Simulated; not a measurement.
**C₂H₅F₂NSi: trial inputs and their diagnosis**

3 inputs were typed for C₂H₅F₂NSi. Each is run as it stands; the log then has to tell whether the result can be used.

Computed with an electronic-structure code, Gaussian basis. Level: the settings change from run to run.

### Step 1. The molecule

An earlier PBE0-D4 in a triple-zeta def2 set relaxation fixed the geometry.

SMILES `C[SiH]1NC1(F)F`, 11 atoms, charge 0, spin multiplicity 1.

Atoms are counted from 1 here; the program's logs count them from 0.

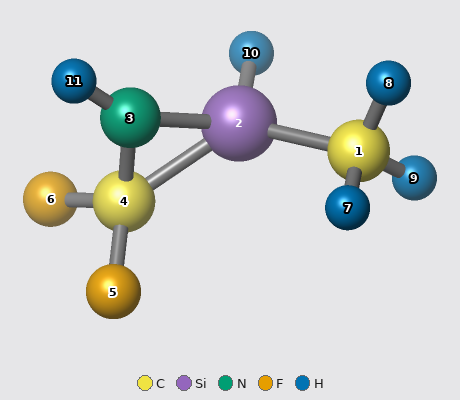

The structure; carbon yellow, silicon purple, nitrogen teal, fluorine amber, hydrogen blue; atoms are numbered from 1 in the order of the file.

### Step 2. Input 1

in.yaml reads:

```yaml
crystal:
  periodic: [false, false, false]
  atoms:
    - {symbol: C, position_ang: [1.587683, -3.511196, -1.041332]}
    - {symbol: Si, position_ang: [1.292037, 0.266079, 0.448993]}
    - {symbol: N, position_ang: [-1.888354, 1.337938, 2.149929]}
    - {symbol: C, position_ang: [-1.644269, 2.950631, -0.445341]}
    - {symbol: F, position_ang: [-3.852175, 2.600070, -2.437965]}
    - {symbol: F, position_ang: [-1.330467, 5.914838, -0.142378]}
    - {symbol: H, position_ang: [-0.481984, -4.180159, -2.055244]}
    - {symbol: H, position_ang: [2.127212, -5.065934, 0.713723]}
    - {symbol: H, position_ang: [3.338471, -3.625853, -2.685718]}
    - {symbol: H, position_ang: [4.127983, 1.385960, 1.615606]}
    - {symbol: H, position_ang: [-3.132258, 1.802228, 3.925270]}
basis:
  gaussian: {orbitals: def2-TZVP}
hamiltonian: {xc: {name: RPBE}, dispersion: d4}
```

Command:

```
dft run in.yaml --threads 4 --pin off --events-out ev --progress --plain --max-ram 10444MiB
```

Standard output:

```text
Functional definition: RPBE
  name "RPBE"
  cite "Hammer, Hansen & Nørskov, Phys. Rev. B 59, 7413 (1999) doi:10.1103/PhysRevB.59.7413"
  cite "Perdew, Burke & Ernzerhof, Phys. Rev. Lett. 77, 3865 (1996) doi:10.1103/PhysRevLett.77.3865"
  parameter kappa = 0.804
  parameter beta = 0.06672455060314922
  exchange = rpbe_x(kappa = kappa, mu = beta*pi^2/3)
  correlation = pbe_c(beta = beta)
1299 factors; their error is unknown
mean field evaluation 1: about -16843.2211 eV, gradient 1.4e2 eV
mean field evaluation 2: about -15049.8300 eV, gradient 4.8e2 eV
mean field evaluation 4: about -15787.1526 eV, gradient 2.9e2 eV
mean field evaluation 8: about -16915.1753 eV, gradient 9.1e0 eV
mean field evaluation 16: about -16916.8537 eV, gradient 3.1e0 eV
mean field evaluation 32: about -16916.8882 eV, gradient 1.0e-3 eV
mean field evaluation 64: about -16910.5247 eV, gradient 5.4e1 eV
mean field evaluation 96: about -16916.7828 eV, gradient 1.8e0 eV
mean field evaluation 128: about -16900.2584 eV, gradient 5.5e1 eV
mean field evaluation 160: about -16916.1941 eV, gradient 1.4e1 eV
mean field evaluation 192: about -16916.8158 eV, gradient 1.2e0 eV
mean field evaluation 224: about -16898.7254 eV, gradient 8.5e1 eV
mean field evaluation 256: about -16915.7203 eV, gradient 1.4e1 eV
mean field evaluation 288: about -16915.2898 eV, gradient 1.9e1 eV
mean field evaluation 320: about -16916.0812 eV, gradient 6.8e0 eV
mean field evaluation 352: about -16916.8763 eV, gradient 2.5e-1 eV
mean field -16916.90586949 eV, -621.6848240132 hartree, gradient 2.0e-6 eV, S^2 0.000000; 18 other end points of the search recorded, 0 dependent functions left out
reference -16916.90593753 eV, -621.6848265136 hartree; 28, 28 occupied and 194, 194 virtual orbitals, 1299 factors
Total energy: -16917.21431444 eV, -621.6961591559 hartree
```

Run time: 30 s. Hardware: 4 threads of Arm Neoverse V2, shared host; peak memory 0.39 GiB.

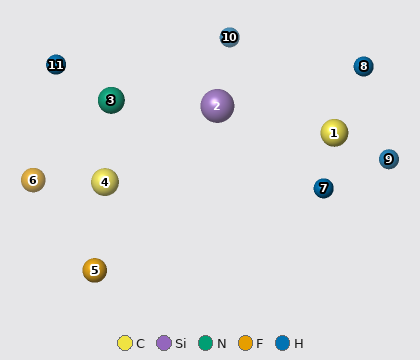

The geometry of this input.

**Diagnosis.** It ended without an error, which proves nothing about the input. The geometry is stretched to more than twice its size. The shortest distance is 2.22 Å (N3–H11), against 1.01 Å in the relaxed molecule. Its energy is no property of the relaxed molecule. To mend it, use the relaxed coordinates.

### Step 3. Input 2

in.yaml reads:

```yaml
crystal:
  periodic: [false, false, false]
  atoms:
    - {symbol: C, position_ang: [0.721674, -1.595998, -0.473333]}
    - {symbol: Si, position_ang: [0.587289, 0.120945, 0.204088]}
    - {symbol: N, position_ang: [-0.858343, 0.608153, 0.977241]}
    - {symbol: C, position_ang: [-0.747395, 1.341196, -0.202428]}
    - {symbol: F, position_ang: [-1.750988, 1.181850, -1.108166]}
    - {symbol: F, position_ang: [-0.604758, 2.688563, -0.064717]}
    - {symbol: H, position_ang: [-0.219083, -1.900072, -0.934202]}
    - {symbol: H, position_ang: [0.966915, -2.302697, 0.324420]}
    - {symbol: H, position_ang: [1.517487, -1.648115, -1.220781]}
    - {symbol: H, position_ang: [1.876356, 0.629982, 0.734366]}
    - {symbol: H, position_ang: [-1.423754, 0.819195, 1.784214]}
basis:
  gaussian: {orbitals: def2-TZVPPP}
hamiltonian: {xc: {name: B3LYP}}
accuracy: high
```

Same command.

Standard output:

```text
Error: <dir> can't be read: No such file or directory (os error 2)
```

Run time: 0.05 s. Hardware: 4 threads of Arm Neoverse V2, shared host.

What is wrong: The run ended at the input check. Its message: «<dir> can't be read: No such file or directory (os error 2)» No basis of that name is known. The cure: name a listed orbital basis.

### Step 4. Input 3

in.yaml reads:

```yaml
crystal:
  periodic: [true, true, true]
  atoms:
    - {symbol: C, position_ang: [0.721674, -1.595998, -0.473333]}
    - {symbol: Si, position_ang: [0.587289, 0.120945, 0.204088]}
    - {symbol: N, position_ang: [-0.858343, 0.608153, 0.977241]}
    - {symbol: C, position_ang: [-0.747395, 1.341196, -0.202428]}
    - {symbol: F, position_ang: [-1.750988, 1.181850, -1.108166]}
    - {symbol: F, position_ang: [-0.604758, 2.688563, -0.064717]}
    - {symbol: H, position_ang: [-0.219083, -1.900072, -0.934202]}
    - {symbol: H, position_ang: [0.966915, -2.302697, 0.324420]}
    - {symbol: H, position_ang: [1.517487, -1.648115, -1.220781]}
    - {symbol: H, position_ang: [1.876356, 0.629982, 0.734366]}
    - {symbol: H, position_ang: [-1.423754, 0.819195, 1.784214]}
basis:
  gaussian: {orbitals: "6-31++G**", fitting: {mean_field: cc-pVTZ-jkfit}}
hamiltonian: {xc: {name: revPBE0}}
output: {forces: true}
```

Same command.

Standard output:

```text
Error: YAML parse error: error: line 2 column 3: crystal: missing field `lattice` (a structure is typed as `lattice` and `atoms`, a molecule's as `atoms` in Å alone, or read from a run's directory, `checkpoint`)
 --> <input>:2:3
  |
1 | crystal:
2 |   periodic: [true, true, true]
  |   ^ crystal: missing field `lattice` (a structure is typed as `lattice` and `atoms`, a molecule's as `atoms` in Å alone, or read from a run's directory, `checkpoint`)
3 |   atoms:
4 |     - {symbol: C, position_ang: [0.721674, -1.595998, -0.473333]}
  |
```

Wall time 0.05 s (4 threads of Arm Neoverse V2, shared host).

What is wrong: Refused before any calculation. The molecule is marked periodic without a cell. Cure: set periodic to false, or give a lattice.

### Step 5. How the tries ended

```csv
input,level,ended,cause,time
1,RPBE/def2-TZVP,converged,the geometry is stretched to more than twice its size,30 s
2,B3LYP/def2-TZVPPP,refused,no basis of that name is known,0.05 s
3,revPBE0/6-31++G**,refused,the molecule is marked periodic without a cell,0.05 s
```

In words: 1 converged, 2 refused. A refusal costs next to no computing time. The dangerous case is the input that converges on a wrong geometry, charge, spin, basis or grid: often only a look at the input shows it.
